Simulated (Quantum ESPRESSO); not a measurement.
# Which axis? Three views of YH₃O₃

YH₃O₃ in the hexagonal space group P6₃/m, a = 6.242 Å and c = 3.488 Å. This is the relaxed structure, by PBEsol in Quantum ESPRESSO.

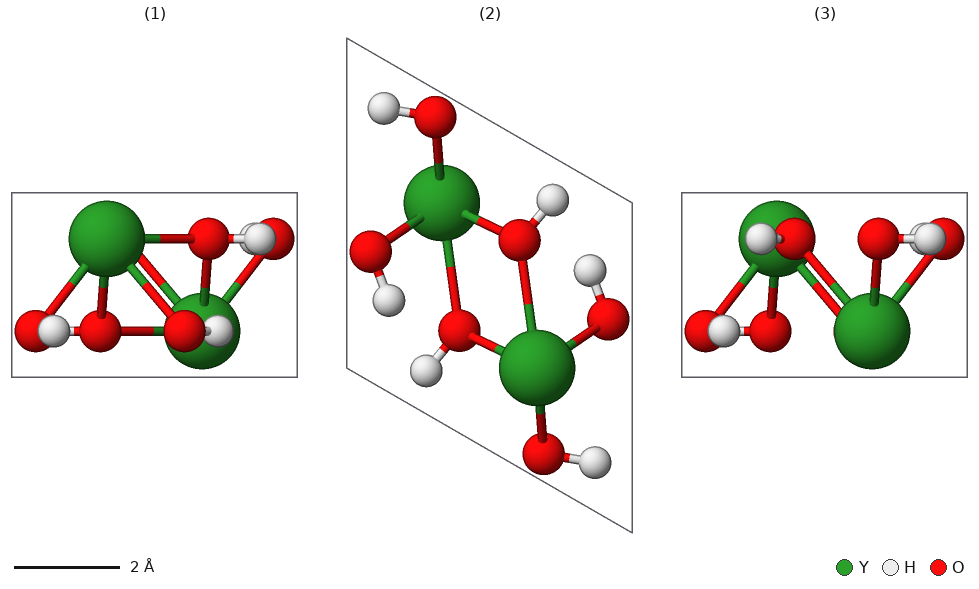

## Read from the plot

1. Which panel looks down c?

## Answers

1. Panel (2). Down c the outline of a hexagonal cell is a rhombus with angles of 60° and 120°, 6.24 Å on a side. The other two show rectangles of 5.41 by 3.49 Å, since a and b make an angle of 120° and so one of them is seen foreshortened.

Run time: 6 min on 4 MPI ranks of Arm Neoverse V1, shared host (Quantum ESPRESSO's pw.x, cell relaxation, PBEsol, YH3O3, 14 atoms, k-mesh 3×3×6, cutoff 612.3 eV).

[This study's Quantum ESPRESSO runs used version 7.5.]
